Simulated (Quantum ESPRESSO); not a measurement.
# GaP: wannier calculation (part 1 of 2)

The run: wannier calculation of GaP (2 atoms in the cell). Method and program: Kohn-Sham DFT of a periodic cell, PBE, spin-orbit coupling, PseudoDojo 0.4 FR PBE standard, no spin polarisation (Quantum ESPRESSO 7.5).

The structure derives from an entry of the Crystallography Open Database.

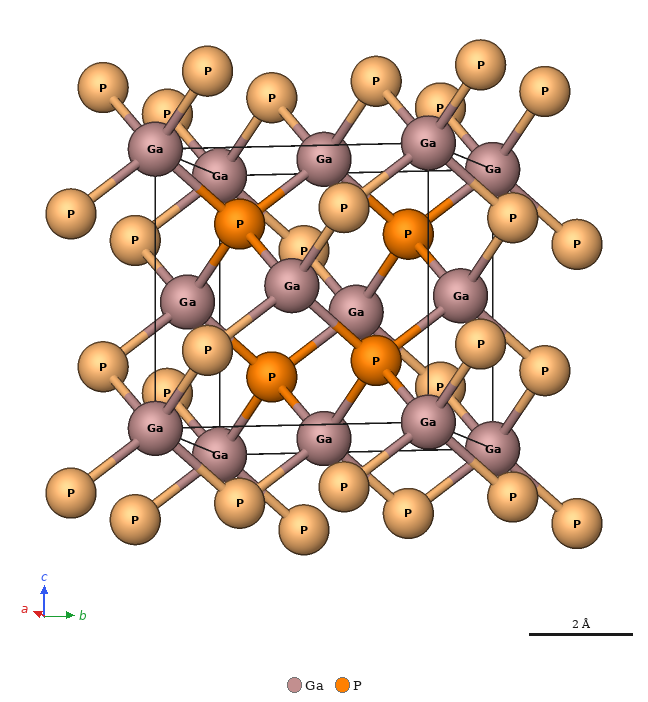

Fig. 1: The structure (ball-and-stick view of the cell 4 times as large as that of the calculation, set on its symmetry axes, seen at an oblique angle; neighbours outside the cell are drawn fainter). Near neighbours in the crystal (not all of them lie inside the picture): Ga has 4 P at 2.36 Å; P has 4 Ga at 2.36 Å.

Input
```
&CONTROL
  calculation = 'scf'
  prefix = 'pwscf'
  outdir = './tmp'
  pseudo_dir = './pseudo'
  tprnfor = .true.
  tstress = .true.
  disk_io = 'low'
/
&SYSTEM
  ibrav = 0
  nat = 2
  ntyp = 2
  ecutwfc = 80
  nbnd = 30
  occupations = 'smearing'
  smearing = 'fd'
  degauss = 0.00367493
  noncolin = .true.
  lspinorb = .true.
/
&ELECTRONS
  conv_thr = 4d-10
  electron_maxstep = 120
  mixing_beta = 0.5
/
ATOMIC_SPECIES
Ga    69.7230 Ga.upf
P     30.9738 P.upf
CELL_PARAMETERS angstrom
   0.0000000000    2.7252500000    2.7252500000
   2.7252500000    0.0000000000    2.7252500000
   2.7252500000    2.7252500000    0.0000000000
ATOMIC_POSITIONS crystal
Ga     0.0000000000    0.0000000000    0.0000000000
P      0.7500000000    0.7500000000    0.7500000000
K_POINTS automatic
6 6 6 0 0 0
```

File pw2wan.in
```
&INPUTPP
  prefix = 'pwscf'
  outdir = './tmp'
  seedname = 'w'
  write_mmn = .true.
  write_amn = .true.
/
```

File bands.in
```
&CONTROL
  calculation = 'bands'
  prefix = 'pwscf'
  outdir = './tmp'
  pseudo_dir = './pseudo'
  disk_io = 'low'
/
&SYSTEM
  ibrav = 0
  nat = 2
  ntyp = 2
  ecutwfc = 80
  nbnd = 32
  occupations = 'smearing'
  smearing = 'fd'
  degauss = 0.00367493
  noncolin = .true.
  lspinorb = .true.
/
&ELECTRONS
  conv_thr = 1d-08
  electron_maxstep = 120
  mixing_beta = 0.5
  diago_full_acc = .true.
/
ATOMIC_SPECIES
Ga    69.7230 Ga.upf
P     30.9738 P.upf
CELL_PARAMETERS angstrom
   0.0000000000    2.7252500000    2.7252500000
   2.7252500000    0.0000000000    2.7252500000
   2.7252500000    2.7252500000    0.0000000000
ATOMIC_POSITIONS crystal
Ga     0.0000000000    0.0000000000    0.0000000000
P      0.7500000000    0.7500000000    0.7500000000
K_POINTS crystal
77
  0.00000000   0.00000000   0.00000000 1
  0.04166700   0.00000000   0.04166700 1
  0.08333300   0.00000000   0.08333300 1
  0.12500000   0.00000000   0.12500000 1
  0.16666700   0.00000000   0.16666700 1
  0.20833300   0.00000000   0.20833300 1
  0.25000000   0.00000000   0.25000000 1
  0.29166700   0.00000000   0.29166700 1
  0.33333300   0.00000000   0.33333300 1
  0.37500000   0.00000000   0.37500000 1
  0.41666700   0.00000000   0.41666700 1
  0.45833300   0.00000000   0.45833300 1
  0.50000000   0.00000000   0.50000000 1
  0.50000000   0.04166700   0.54166700 1
  0.50000000   0.08333300   0.58333300 1
  0.50000000   0.12500000   0.62500000 1
  0.50000000   0.16666700   0.66666700 1
  0.50000000   0.20833300   0.70833300 1
  0.50000000   0.25000000   0.75000000 1
  0.46875000   0.28125000   0.75000000 1
  0.43750000   0.31250000   0.75000000 1
  0.40625000   0.34375000   0.75000000 1
  0.37500000   0.37500000   0.75000000 1
  0.34615400   0.34615400   0.69230800 1
  0.31730800   0.31730800   0.63461500 1
  0.28846200   0.28846200   0.57692300 1
  0.25961500   0.25961500   0.51923100 1
  0.23076900   0.23076900   0.46153800 1
  0.20192300   0.20192300   0.40384600 1
  0.17307700   0.17307700   0.34615400 1
  0.14423100   0.14423100   0.28846200 1
  0.11538500   0.11538500   0.23076900 1
  0.08653800   0.08653800   0.17307700 1
  0.05769200   0.05769200   0.11538500 1
  0.02884600   0.02884600   0.05769200 1
  0.00000000   0.00000000   0.00000000 1
  0.05000000   0.05000000   0.05000000 1
  0.10000000   0.10000000   0.10000000 1
  0.15000000   0.15000000   0.15000000 1
  0.20000000   0.20000000   0.20000000 1
  0.25000000   0.25000000   0.25000000 1
  0.30000000   0.30000000   0.30000000 1
  0.35000000   0.35000000   0.35000000 1
  0.40000000   0.40000000   0.40000000 1
  0.45000000   0.45000000   0.45000000 1
  0.50000000   0.50000000   0.50000000 1
  0.51785700   0.46428600   0.51785700 1
  0.53571400   0.42857100   0.53571400 1
  0.55357100   0.39285700   0.55357100 1
  0.57142900   0.35714300   0.57142900 1
  0.58928600   0.32142900   0.58928600 1
  0.60714300   0.28571400   0.60714300 1
  0.62500000   0.25000000   0.62500000 1
  0.59375000   0.25000000   0.65625000 1
  0.56250000   0.25000000   0.68750000 1
  0.53125000   0.25000000   0.71875000 1
  0.50000000   0.25000000   0.75000000 1
  0.50000000   0.28125000   0.71875000 1
  0.50000000   0.31250000   0.68750000 1
  0.50000000   0.34375000   0.65625000 1
  0.50000000   0.37500000   0.62500000 1
  0.50000000   0.40625000   0.59375000 1
  0.50000000   0.43750000   0.56250000 1
  0.50000000   0.46875000   0.53125000 1
  0.50000000   0.50000000   0.50000000 1
  0.48214300   0.48214300   0.53571400 1
  0.46428600   0.46428600   0.57142900 1
  0.44642900   0.44642900   0.60714300 1
  0.42857100   0.42857100   0.64285700 1
  0.41071400   0.41071400   0.67857100 1
  0.39285700   0.39285700   0.71428600 1
  0.37500000   0.37500000   0.75000000 1
  0.62500000   0.25000000   0.62500000 1
  0.59375000   0.18750000   0.59375000 1
  0.56250000   0.12500000   0.56250000 1
  0.53125000   0.06250000   0.53125000 1
  0.50000000   0.00000000   0.50000000 1
```

Launched with:
```bash
OMP_NUM_THREADS=1 pw.x -in pw.in > pw.out
OMP_NUM_THREADS=1 pw.x -in nscf.in > nscf.out
wannier90.x -pp w
OMP_NUM_THREADS=1 pw2wannier90.x -in pw2wan.in > pw2wan.out
wannier90.x w
OMP_NUM_THREADS=1 pw.x -in bands.in > bands.out
```

What the program printed
```
This program is part of the open-source Quantum ESPRESSO suite
     for quantum simulation of materials; please cite
         "P. Giannozzi et al., J. Phys.:Condens. Matter 21 395502 (2009);
         "P. Giannozzi et al., J. Phys.:Condens. Matter 29 465901 (2017);
         "P. Giannozzi et al., J. Chem. Phys. 152 154105 (2020);
          URL
     in publications or presentations arising from this work. More details at

     Message from routine setup:
     using ibrav=0 with symmetry is DISCOURAGED, use correct ibrav instead

     G-vector sticks info
     --------------------
     sticks:   dense  smooth     PW     G-vecs:    dense   smooth      PW
     Sum        1159    1159    349                26469    26469    4279

     Using Slab Decomposition

     bravais-lattice index     =            0
     lattice parameter (alat)  =       7.2832  a.u.
     unit-cell volume          =     273.1780 (a.u.)^3
     number of atoms/cell      =            2
     number of atomic types    =            2
     number of electrons       =        18.00
     number of Kohn-Sham states=           30
     kinetic-energy cutoff     =      80.0000  Ry
     charge density cutoff     =     320.0000  Ry
     scf convergence threshold =      4.0E-10
     mixing beta               =       0.5000
     number of iterations used =            8  plain     mixing
     Exchange-correlation= PBE
                           (   1   4   3   4   0   0   0)
     Non magnetic calculation with spin-orbit

     celldm(1)=   7.283166  celldm(2)=   0.000000  celldm(3)=   0.000000
     celldm(4)=   0.000000  celldm(5)=   0.000000  celldm(6)=   0.000000

     crystal axes: (cart. coord. in units of alat)
               a(1) = (   0.000000   0.707107   0.707107 )
               a(2) = (   0.707107   0.000000   0.707107 )
               a(3) = (   0.707107   0.707107   0.000000 )

     reciprocal axes: (cart. coord. in units 2 pi/alat)
               b(1) = ( -0.707107  0.707107  0.707107 )
               b(2) = (  0.707107 -0.707107  0.707107 )
               b(3) = (  0.707107  0.707107 -0.707107 )

     PseudoPot. # 1 for Ga read from file:
     Ga.upf
     Pseudo is Norm-conserving + core correction, Zval = 13.0
     Generated using ONCVPSP code by D. R. Hamann
     Using radial grid of 1926 points, 10 beta functions with:
                l(1) =   0
                l(2) =   0
                l(3) =   1
                l(4) =   1
                l(5) =   1
                l(6) =   1
                l(7) =   2
                l(8) =   2
                l(9) =   2
               l(10) =   2

     PseudoPot. # 2 for P  read from file:
     P.upf
     Pseudo is Norm-conserving + core correction, Zval =  5.0
     Generated using ONCVPSP code by D. R. Hamann
     Using radial grid of 1298 points, 10 beta functions with:
                l(1) =   0
                l(2) =   0
                l(3) =   1
                l(4) =   1
                l(5) =   1
                l(6) =   1
                l(7) =   2
                l(8) =   2
                l(9) =   2
               l(10) =   2

     atomic species   valence    mass     pseudopotential
     Ga               13.00    69.72300     Ga( 1.00)
     P                 5.00    30.97380     P ( 1.00)

     24 Sym. Ops. (no inversion) found

   Cartesian axes

     site n.     atom                  positions (alat units)
         1        Ga     tau(   1) = (   0.0000000   0.0000000   0.0000000  )
         2        P      tau(   2) = (   1.0606602   1.0606602   1.0606602  )

     number of k points=    16  Fermi-Dirac smearing, width (Ry)=  0.0037
                       cart. coord. in units 2pi/alat
        k(    1) = (   0.0000000   0.0000000   0.0000000), wk =   0.0046296
        k(    2) = (   0.1178511   0.1178511  -0.1178511), wk =   0.0370370
        k(    3) = (   0.2357023   0.2357023  -0.2357023), wk =   0.0370370
        k(    4) = (  -0.3535534  -0.3535534   0.3535534), wk =   0.0185185
        k(    5) = (   0.2357023   0.0000000  -0.0000000), wk =   0.0277778
        k(    6) = (   0.3535534   0.1178511  -0.1178511), wk =   0.1111111
        k(    7) = (  -0.2357023  -0.4714045   0.4714045), wk =   0.1111111
        k(    8) = (  -0.1178511  -0.3535534   0.3535534), wk =   0.1111111
        k(    9) = (   0.0000000  -0.2357023   0.2357023), wk =   0.0555556
        k(   10) = (   0.4714045   0.0000000  -0.0000000), wk =   0.0277778
        k(   11) = (  -0.1178511  -0.5892557   0.5892557), wk =   0.1111111
        k(   12) = (  -0.0000000  -0.4714045   0.4714045), wk =   0.0555556
        k(   13) = (  -0.7071068   0.0000000   0.0000000), wk =   0.0138889
        k(   14) = (  -0.2357023  -0.4714045   0.7071068), wk =   0.1111111
        k(   15) = (  -0.1178511  -0.3535534   0.5892557), wk =   0.1111111
        k(   16) = (  -0.7071068   0.2357023   0.0000000), wk =   0.0555556

     Dense  grid:    26469 G-vectors     FFT dimensions: (  45,  45,  45)

     Initial potential from superposition of free atoms

     starting charge      17.9972, renormalised to      18.0000
     Starting wfcs are   26 randomized atomic wfcs +    4 random wfcs

     Self-consistent Calculation

     iteration #  1     ecut=    80.00 Ry     beta= 0.50
     Davidson diagonalization with overlap
     ethr =  1.00E-02,  avg # of iterations =  4.5

     Threshold (ethr) on eigenvalues was too large:
     Diagonalizing with lowered threshold

     Davidson diagonalization with overlap
     ethr =  4.14E-04,  avg # of iterations =  2.2

     total energy              =    -166.82002067 Ry
     estimated scf accuracy    <       0.07429383 Ry

     iteration #  2     ecut=    80.00 Ry     beta= 0.50
     Davidson diagonalization with overlap
     ethr =  4.13E-04,  avg # of iterations =  2.4

     total energy              =    -166.83176649 Ry
     estimated scf accuracy    <       0.00666713 Ry

     iteration #  3     ecut=    80.00 Ry     beta= 0.50
     Davidson diagonalization with overlap
     ethr =  3.70E-05,  avg # of iterations =  4.4

     total energy              =    -166.83203429 Ry
     estimated scf accuracy    <       0.00127429 Ry

     iteration #  4     ecut=    80.00 Ry     beta= 0.50
     Davidson diagonalization with overlap
     ethr =  7.08E-06,  avg # of iterations =  3.9

     total energy              =    -166.83208613 Ry
     estimated scf accuracy    <       0.00001270 Ry

     iteration #  5     ecut=    80.00 Ry     beta= 0.50
     Davidson diagonalization with overlap
     ethr =  7.06E-08,  avg # of iterations =  4.8

     total energy              =    -166.83209041 Ry
     estimated scf accuracy    <       0.00000172 Ry

     iteration #  6     ecut=    80.00 Ry     beta= 0.50
     Davidson diagonalization with overlap
     ethr =  9.54E-09,  avg # of iterations =  2.0

     total energy              =    -166.83209085 Ry
     estimated scf accuracy    <       0.00000004 Ry

     iteration #  7     ecut=    80.00 Ry     beta= 0.50
     Davidson diagonalization with overlap
     ethr =  2.25E-10,  avg # of iterations =  3.0

     total energy              =    -166.83209086 Ry
     estimated scf accuracy    <       0.00000001 Ry

     iteration #  8     ecut=    80.00 Ry     beta= 0.50
     Davidson diagonalization with overlap
     ethr =  6.75E-11,  avg # of iterations =  2.0

     total energy              =    -166.83209087 Ry
     estimated scf accuracy    <          7.4E-09 Ry

     iteration #  9     ecut=    80.00 Ry     beta= 0.50
     Davidson diagonalization with overlap
     ethr =  4.13E-11,  avg # of iterations =  2.0

     End of self-consistent calculation

          k = 0.0000 0.0000 0.0000 (  3287 PWs)   bands (ev):

    -7.1842  -7.1842  -7.1842  -7.1842  -6.7648  -6.7648  -6.6997  -6.6997
    -6.6997  -6.6997  -4.8725  -4.8725   7.5653   7.5653   7.6495   7.6495
     7.6495   7.6495   9.4401   9.4401  11.3958  11.3958  11.5632  11.5632
    11.5632  11.5632  16.4327  16.4327  17.3480  17.3480

          k = 0.1179 0.1179-0.1179 (  3317 PWs)   bands (ev):

    -7.1889  -7.1889  -7.1851  -7.1792  -6.7673  -6.7673  -6.7077  -6.7077
    -6.6969  -6.6903  -4.5163  -4.5163   5.2329   5.2329   7.2200   7.2200
     7.2794   7.2836  10.0306  10.0306  12.0006  12.0006  12.1070  12.1090
    12.6502  12.6502  16.5430  16.5495  16.5496  16.5584

          k = 0.2357 0.2357-0.2357 (  3305 PWs)   bands (ev):

    -7.1999  -7.1999  -7.1816  -7.1758  -6.7680  -6.7680  -6.7207  -6.7207
    -6.6839  -6.6773  -3.5696  -3.5696   2.4133   2.4133   6.6812   6.6812
     6.7469   6.7504   9.5170   9.5170  12.3928  12.3928  12.4690  12.4711
    15.2189  15.2189  17.2167  17.2172  17.2314  17.2458

          k =-0.3536-0.3536 0.3536 (  3316 PWs)   bands (ev):
```

Timing: the Quantum ESPRESSO run behind this (2 atoms in its input) needed 16 min (wall time) on one thread of Arm Neoverse V1. The host was shared with other jobs, which can slow a run.
